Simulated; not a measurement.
# PbS: electron bands

Galena (PbS), cubic, space group Fm3̄m (No. 225), with a = 5.931 Å. The plot shows bands taken from a PBE calculation by the program (a plane-wave cutoff of 420 eV and 10 × 10 × 10 k-points). Dots are the computed points. Zero is the top of the valence band.

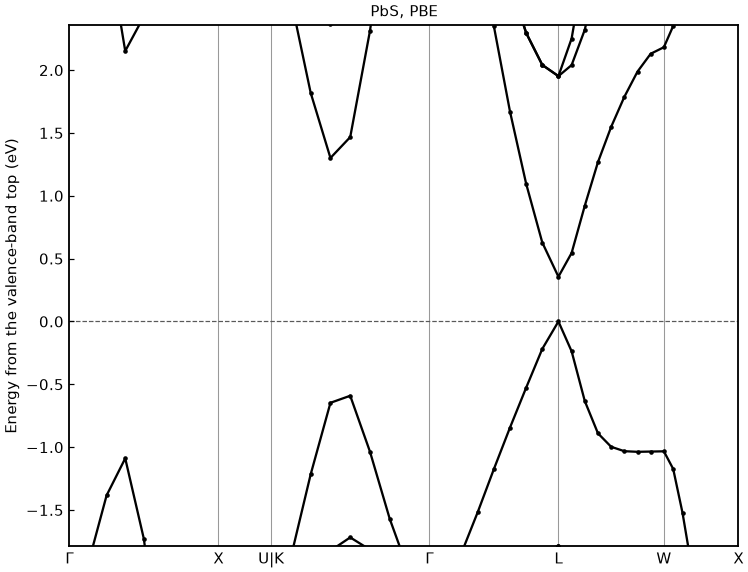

Both band edges lie at L on this path. The gap is 0.36 eV and direct on this path, to within 0.01 eV. The run leaves out spin–orbit coupling, which for Pb splits and shifts bands noticeably.

| point | highest filled (eV) | lowest empty (eV) | difference (eV) |
| --- | --- | --- | --- |
| Γ | −2.18 | 5.21 | 7.39 |
| X | −3.45 | 3.85 | 7.30 |
| U | −2.49 | 3.32 | 5.81 |
| K | −2.49 | 3.32 | 5.81 |
| L | 0.00 | 0.36 | 0.36 |
| W | −1.03 | 2.18 | 3.21 |

Some of these levels lie outside the frame of the plot.

Run times and hardware (PBE, PbS, 2 atoms, k-mesh 10×10×10, cutoff 420 eV), all on 8 threads of Arm Neoverse N1, shared host:

| run | dense mesh | wall time |
| --- | --- | --- |
| SCF | – | 0.88 s |
| SCF, dense-mesh levels and bands, from a saved state | 14×14×14 | 1.8 s |
